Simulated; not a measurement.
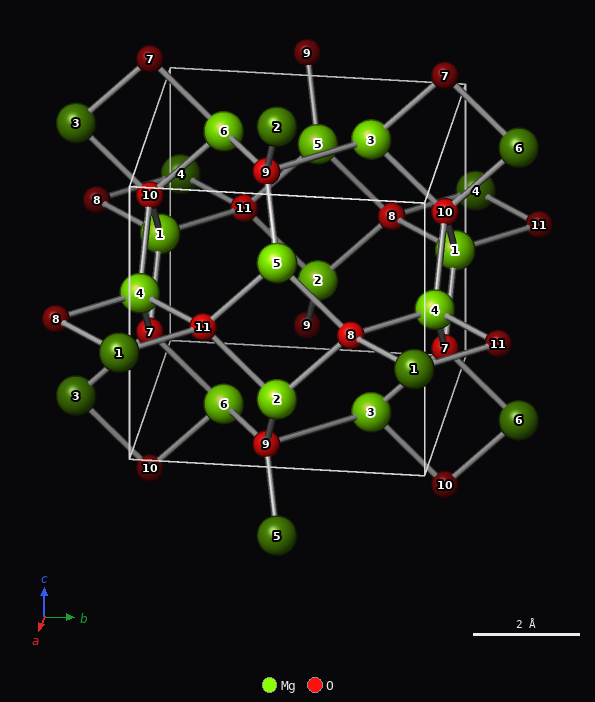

Fig. 1: The structure (ball-and-stick view of the cell of the calculation, seen at an oblique angle; neighbours outside the cell are drawn fainter; atoms are numbered from 1 in the order of the input).

**Run report: Mg₆O₅, single-point calculation**

- system: Mg₆O₅ (defect cell, 11 atoms in the cell)
- method: DFT PBE, scalar-relativistic, plane waves, PAW, PAW set soft_1, no spin polarisation

The structure derives from a Materials Project entry. Figures and captions count atoms from 1; the log counts them from 0 in places.

### Output
```
Engine: dft, x86_64-unknown-linux-gnu
Pseudopotentials: kind: paw
Pseudopotential: Mg, paw, valence charge 10, recommended cutoff 420 eV (normal), [file]
Pseudopotential: O, paw, valence charge 6, recommended cutoff 420 eV (normal), [file]
Functional definition: PBE
  parameter kappa = 0.804
  parameter beta = 0.06672455060314922
  exchange = pbe_x(kappa = kappa, mu = beta*pi^2/3)
  correlation = pbe_c(beta = beta)
Crystal: 11 atoms, lattice volume = 178.806 Å³
Basis set: ecut = 420 eV, 3431 PW (Γ), exchange–correlation on 80×80×80 points (8 copies of the dense FFT grid, shifted against one another)
Bands: 56, of which v1, the nominal top of the filled ones, is band 45 counted from 1 (44 counted from 0)
Symmetry: 2 space group operations
Space group: Pm (ITA 6), of the structure as read, at distance tolerance 5.6e-5 Å
k-points: 30 of 64 (time reversal used)
Non-local potential: Mg, projectors of the file, l = 0: 3, l = 1: 2, l = 2: 1
Non-local potential: O, projectors of the file, l = 0: 2, l = 1: 2, l = 2: 1
PAW form: soft (Blöchl's): semilocal exchange-correlation on the pseudo side does not see the compensation charge
PAW one-centre angular grid: Mg, 110 points (default); XC on 64 Gauss nodes
PAW one-centre angular grid: O, 110 points (default); XC on 64 Gauss nodes
Initial density: superposition of atomic densities (chi_scale 0.1, normalization cell, long waves kept (reshape's long-wave potential 0.21 eV rms))
Initial wavefunctions: pseudopotential atomic-orbital guess
Functional: x = pbe(κ = 0.804, μ = 0.2195149727645171), c = pbe(β = 0.06672455060314922)
SCF iter   1: F=—  HF=-14392.876783 eV  |F-HF|=—  |Δ(HF+E_count)|=         —  Δρ=5.78e-2  dr2=5.85e0  ethr=3.10e-3  ⟨swp⟩=6.3  Hψ=7215  notcnv=0  defer=10
preconditioner: auto → Resta (q_TF=auto, 2.433 Å⁻¹)  ε∞=4.0  [insulator: Δε(μ)=1.559 eV  Ē_g=9.125 eV  σ=0.050 eV  W_gap=1.00  n_scr=32 (ndim 8)  ℏωp=15.7 eV  f_vac=0.057  D(μ)=0.00/eV (n_scr^D=0)  ε∞_Penn≈4.0]
SCF iter   2: F=—  HF=-14391.856693 eV  |F-HF|=—  |Δ(HF+E_count)|=    1.02e0  Δρ=3.08e-2  dr2=2.04e0  ethr=3.10e-3  ⟨swp⟩=2.1  Hψ=3285  notcnv=0  defer=148
SCF iter   3: F=—  HF=-14391.570866 eV  |F-HF|=—  |Δ(HF+E_count)|=   2.86e-1  Δρ=1.13e-2  dr2=3.13e-1  ethr=2.27e-3  ⟨swp⟩=3.0  Hψ=2262  notcnv=0  defer=148
SCF iter   4: F=—  HF=-14391.530471 eV  |F-HF|=—  |Δ(HF+E_count)|=   4.04e-2  Δρ=6.64e-3  dr2=7.20e-2  ethr=3.48e-4  ⟨swp⟩=2.3  Hψ=2757  notcnv=0  defer=146
SCF iter   5: F=—  HF=-14391.526842 eV  |F-HF|=—  |Δ(HF+E_count)|=   3.63e-3  Δρ=1.59e-3  dr2=6.51e-3  ethr=8.00e-5  ⟨swp⟩=2.0  Hψ=2348  notcnv=0  defer=146
SCF iter   6: F=—  HF=-14391.535725 eV  |F-HF|=—  |Δ(HF+E_count)|=   8.88e-3  Δρ=1.30e-3  dr2=2.49e-3  ethr=7.24e-6  ⟨swp⟩=2.0  Hψ=2337  notcnv=0  defer=146
SCF iter   7: F=—  HF=-14391.536035 eV  |F-HF|=—  |Δ(HF+E_count)|=   3.10e-4  Δρ=2.90e-4  dr2=1.56e-4  ethr=2.77e-6  ⟨swp⟩=2.0  Hψ=2123  notcnv=0  defer=146
SCF iter   8: F=—  HF=-14391.536749 eV  |F-HF|=—  |Δ(HF+E_count)|=   7.14e-4  Δρ=6.14e-5  dr2=7.95e-6  ethr=1.74e-7  ⟨swp⟩=2.1  Hψ=2275  notcnv=0  defer=146
SCF iter   9: F=—  HF=-14391.536474 eV  |F-HF|=—  |Δ(HF+E_count)|=   2.75e-4  Δρ=1.67e-5  dr2=5.15e-7  ethr=8.83e-9  ⟨swp⟩=2.0  Hψ=2909  notcnv=0  defer=146
SCF iter  10: F=—  HF=-14391.536477 eV  |F-HF|=—  |Δ(HF+E_count)|=   2.64e-6  Δρ=1.40e-5  dr2=2.73e-7  ethr=1.11e-10  ⟨swp⟩=17.0  Hψ=13636  notcnv=0
SCF iter  11: F=-14391.536477 eV  HF=-14391.536477 eV  |F-HF|=1.03e-8  |Δ(HF+E_count)|=   3.01e-8  Δρ=4.91e-6  dr2=3.62e-8  ethr=1.11e-10  ⟨swp⟩=7.2  Hψ=10485  notcnv=0
SCF 1 converged in 11 iterations: F = -14391.536477 eV  dr2 = 3.62e-8
  greatest PAW one-centre occupation: 1.000 electrons in one spin orbital (limit 2), on the Mg atom at site 4 (counted from 0), in its partial waves of l = 0
```

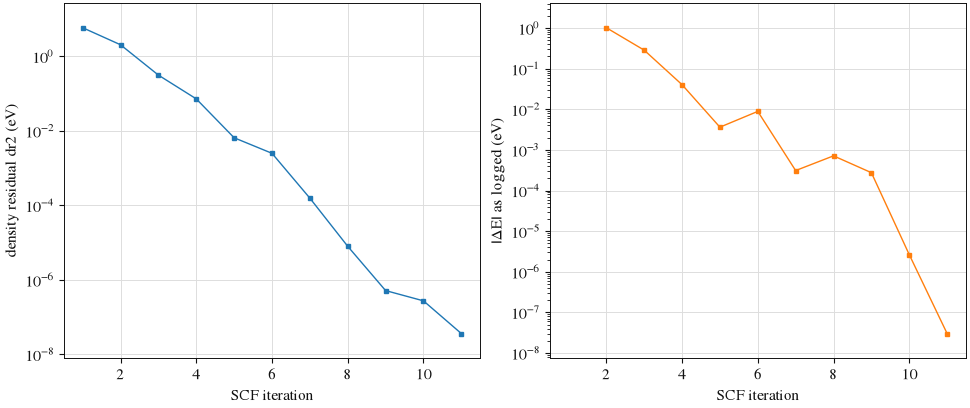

Fig. 2: Convergence of the self-consistent field: density residual dr2 and size of the energy change against the SCF iteration. The residual falls at every step.

```
SCF converged after 11 iterations
Free energy (F): -14391.536477 eV
Harris-Foulkes:  -14391.536477 eV  (|F-HF|=1.03e-8)
Internal energy: -14391.536477 eV  (E = F + TS)
E sigma→0 (E₀):  -14391.536477 eV
Fermi energy:    5.485631 eV
--- Per-component energies (eV) ---
  E_band       = -2237.176581
  E_kinetic    = 1276.026310
  E_local      = -13610.071498  (includes V_loc(G=0)·N_el)
  E_nonlocal   = 1431.086897
  E_hartree    = 4903.576848
  E_xc         = -523.580928
  E_vxc        = -670.287442  (∫ρ·V_xc dr)
  E_paw        = -2616.897294  (= ΣΔE_a)
  E_vpaw       = -471.089898  (= ΣTr[D̂ρ^β])
  E_aug_tail   = 0.003050  (compensation charges beyond the density's cutoff)
  E_ewald      = -5251.679864
  E_smearing   = -0.000000  (= −TS)
  E_closure    = 0.000000  (closes the sum)
  Σ components = -14391.536477   (vs F -14391.536477, Δ=0.00e0)
--- Forces (eV/Å), atoms counted from 1 ---
  atom   1  Mg    -0.05690204     0.05212430     0.00000000
  atom   2  Mg     1.40780247    -0.01203664     1.95951034
  atom   3  Mg    -0.02989228     0.16320445     0.00000000
  atom   4  Mg     0.08051671     0.21554003     0.00000000
  atom   5  Mg     1.40780247    -0.01203664    -1.95951034
  atom   6  Mg     0.58385940    -0.28796632     0.00000000
  atom   7  O      0.09090539    -0.18837997    -0.09569975
  atom   8  O     -0.21216378    -0.06278867     0.00000000
  atom   9  O     -3.48286606     0.29671384     0.00000000
  atom  10  O      0.09090539    -0.18837997     0.09569975
  atom  11  O      0.11999067     0.02401770     0.00000000
  max |Σ_I F_I| component: 4.17e-5 eV/Å
--- Stress (GPa, compression-positive) ---
        0.397420       1.163753       0.000000
        1.163745       0.319996       0.000000
        0.000000       0.000000       5.108169
  P = ⅓ Tr σ = 1.9419 GPa (19.419 kbar)
--- Band table (eV; the first three rows and the last of 30) ---
  k-point 0: bands = ["-70.3454", "-69.8551", "-69.5579", "-69.5513", "-69.4076", "-69.3773", "-37.1580", "-37.0885", "-37.0653", "-36.6334", "-36.6176", "-36.5910", "-36.3837", "-36.3719", "-36.3321", "-36.3065", "-36.3006", "-36.2277", "-36.1933", "-36.1923", "-36.1613", "-36.1604", "-36.1564", "-36.0726", "-13.4538", "-13.1421", "-13.0081", "-12.6622", "-12.5315", "-0.6315", "-0.3232", "0.0744", "0.2373", "0.3840", "0.6607", "1.2177", "1.3637", "1.5003", "1.7118", "1.7778", "1.8012", "2.0058", "2.5131", "2.6163", "3.1181", "7.3720", "7.9535", "8.1240", "8.7834", "9.9326", "11.1829", "11.2325", "11.2917", "11.4963", "11.7222", "12.7243"]
  k-point 1: bands = ["-70.3454", "-69.8551", "-69.5569", "-69.5523", "-69.4076", "-69.3773", "-37.1580", "-37.0885", "-37.0653", "-36.6334", "-36.6176", "-36.5910", "-36.3817", "-36.3735", "-36.3258", "-36.3087", "-36.2932", "-36.2397", "-36.1933", "-36.1923", "-36.1614", "-36.1603", "-36.1564", "-36.0726", "-13.3893", "-13.1291", "-13.0221", "-12.7394", "-12.5326", "-0.5001", "-0.1262", "0.0358", "0.3569", "0.5323", "0.6492", "1.0667", "1.2715", "1.4015", "1.6280", "1.7478", "1.8875", "1.9240", "1.9875", "2.6166", "3.5736", "6.6168", "7.7502", "8.8148", "8.9896", "10.3530", "10.7020", "10.7360", "11.2100", "11.5520", "12.3852", "12.7519"]
  k-point 2: bands = ["-70.3454", "-69.8551", "-69.5548", "-69.5544", "-69.4076", "-69.3773", "-37.1580", "-37.0885", "-37.0653", "-36.6334", "-36.6176", "-36.5910", "-36.3774", "-36.3774", "-36.3174", "-36.3135", "-36.2745", "-36.2625", "-36.1933", "-36.1923", "-36.1614", "-36.1603", "-36.1564", "-36.0726", "-13.2449", "-13.2346", "-12.9373", "-12.8760", "-12.5342", "-0.4807", "0.1577", "0.2394", "0.5346", "0.6295", "0.8353", "1.0090", "1.0191", "1.1626", "1.1891", "1.6379", "1.6881", "1.9597", "1.9730", "2.6169", "3.9845", "5.9821", "8.0194", "8.9623", "9.2161", "10.0208", "10.2296", "10.6177", "11.2179", "12.5206", "12.7041", "13.0778"]
  k-point 29: bands = ["-70.3454", "-69.8551", "-69.5548", "-69.5544", "-69.4073", "-69.3776", "-37.1579", "-37.0884", "-37.0628", "-36.6335", "-36.6176", "-36.5937", "-36.3775", "-36.3775", "-36.3172", "-36.3136", "-36.2745", "-36.2626", "-36.1925", "-36.1916", "-36.1622", "-36.1601", "-36.1289", "-36.1013", "-13.2219", "-12.9809", "-12.9559", "-12.9558", "-12.7369", "-0.1751", "0.2028", "0.2030", "0.5844", "0.6186", "0.7631", "0.7920", "1.2099", "1.3420", "1.4304", "1.5759", "1.6184", "1.6535", "1.8071", "1.8665", "4.9891", "7.2255", "7.4532", "7.8497", "8.9220", "9.4229", "9.8489", "10.1381", "11.9895", "13.2318", "13.5035", "13.7169"]
```

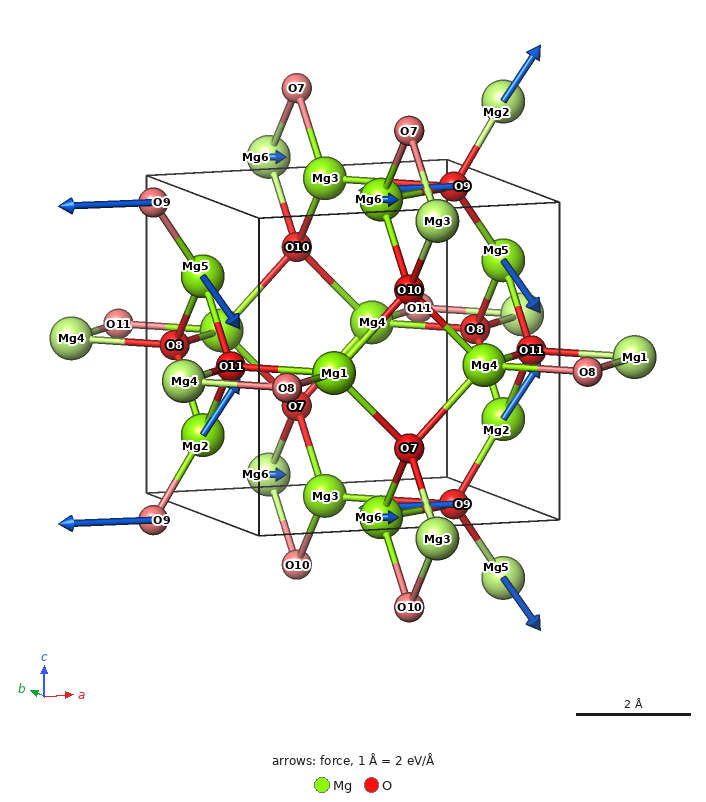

Fig. 3: Forces on the atoms as blue arrows (ball-and-stick view of the cell of the calculation, seen slightly off an axis; neighbours outside the cell are drawn fainter; atoms are numbered from 1 in the order of the input); the smallest are left out. The largest act on O9 (3.50 eV/Å); Mg2, Mg5 (2.41 eV/Å). The geometry is not a stationary point of this energy.

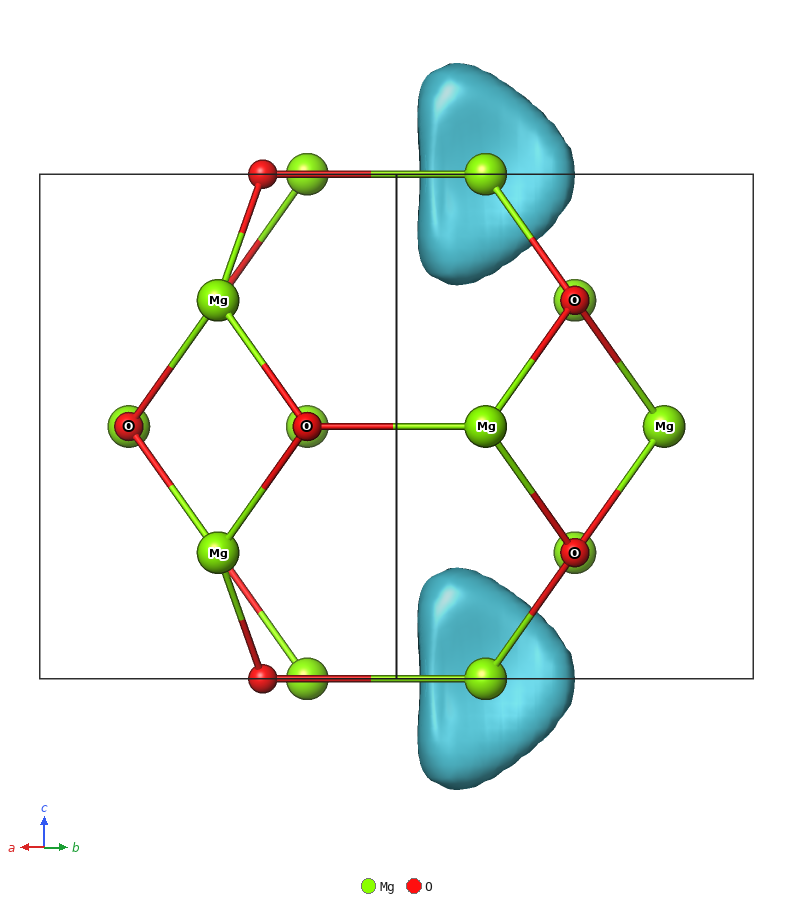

Fig. 4: Isosurface of the ELF at 0.9 (cyan), seen along [110]. Only the valence region is drawn (cores and ρ < 0.01 e/Å³ removed). Sticks mark near contacts. The outline is the calculation cell. Profiles from the grid: Mg–O (1.79 Å): the ELF is about 0.40 at the midpoint. Mg–O (1.99 Å): the ELF is about 0.40 at the midpoint. Core electrons are frozen (PAW), so the fields are smoothed inside the atomic spheres.

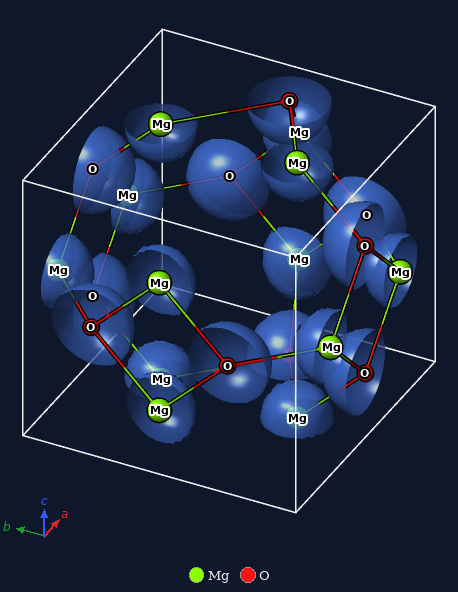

Fig. 5: Isosurface of the valence charge density (pseudo) at 0.8 e/Å³ (blue), seen at an oblique angle. Sticks mark near contacts. The outline is the calculation cell. At this value the density breaks into separate islands; it holds about 80 % of the electrons treated as valence (semicore included). It is pinched off along the Mg–O (1.79 Å), Mg–O (1.99 Å) and Mg–O (2.05 Å) contacts. On the grid the lowest density along these lines, outside the cores, is 0.56 e/Å³ (Mg–O, 1.79 Å), 0.37 e/Å³ (Mg–O, 1.99 Å) and 0.31 e/Å³ (Mg–O, 2.05 Å).

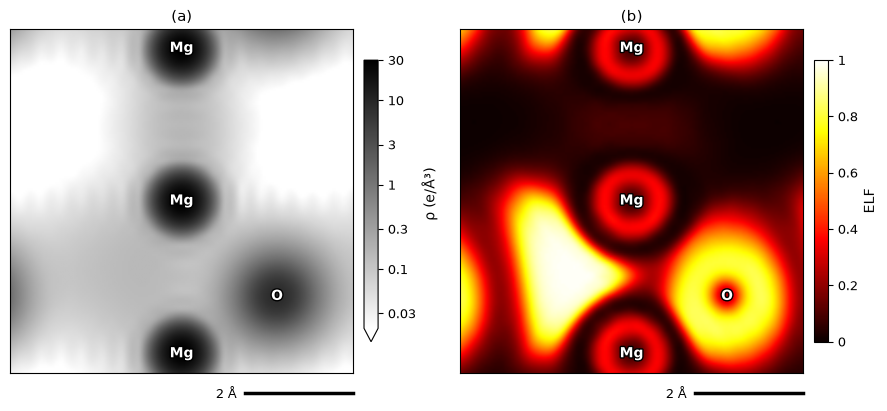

Fig. 6: (a) valence charge density (pseudo); (b) ELF on the (001) plane of the calculation cell. Mg–O (2.05 Å): ρ is about 0.37 e/Å³ halfway; the ELF is about 0.35 at the midpoint. Away from the nuclei the density in this plane falls to 0.004 e/Å³ at its lowest.

This output came from the following input.

### The input
```yaml
crystal:
  lattice:
    - [5.6337039799, 0.0, 0.0]
    - [0.0, 5.6337039799, 0.0]
    - [0.0, 0.0, 5.6337039799]
  atoms:
    - { symbol: Mg, position: [0.25, 0.0, 0.5] }
    - { symbol: Mg, position: [0.0, 0.5, 0.25] }
    - { symbol: Mg, position: [0.5, 0.75, 0.0] }
    - { symbol: Mg, position: [0.75, 0.0, 0.5] }
    - { symbol: Mg, position: [0.0, 0.5, 0.75] }
    - { symbol: Mg, position: [0.5, 0.25, 0.0] }
    - { symbol: O, position: [0.5, 0.0, 0.25] }
    - { symbol: O, position: [0.0, 0.75, 0.5] }
    - { symbol: O, position: [0.8125, 0.4378739101, 0.0] }
    - { symbol: O, position: [0.5, 0.0, 0.75] }
    - { symbol: O, position: [0.0, 0.25, 0.5] }
basis:
  ecutwfc: 420
kpoints:
  mp_grid: { grid: [4, 4, 4] }
hamiltonian:
  xc: pbe
  pseudopotentials: { kind: paw, paw: { folder: soft_1 } }
scf:
  occupations: { method: gaussian, width: 0.05 }
output:
  forces: true
  stress: true
  eigenvalues: true
  write_density: true
  write_potential: true
  elf: true
  volumetric_format: npy
```

Run as:
```bash
dft run input.yaml --threads 4 --pin off --max-ram 8192MiB --backend cpu --events-out ev --progress --plain --runs-dir out
```

### Key numbers

| quantity | value |
| --- | --- |
| outcome | converged |
| electrons treated | 90 |
| free energy | −14391.5365 eV |
| Fermi energy | 5.486 eV |
| gap on the k-point mesh | 0.99 eV |
| pressure | 1.94 GPa |
| largest force (length of the vector) | 3.495 eV/Å |
| hardware | 4 threads of Intel Xeon (Granite Rapids), 32 GiB of memory available, shared host |
| wall time | 4.8 s (CPU time 18 s) |
| peak memory | 0.65 GiB |
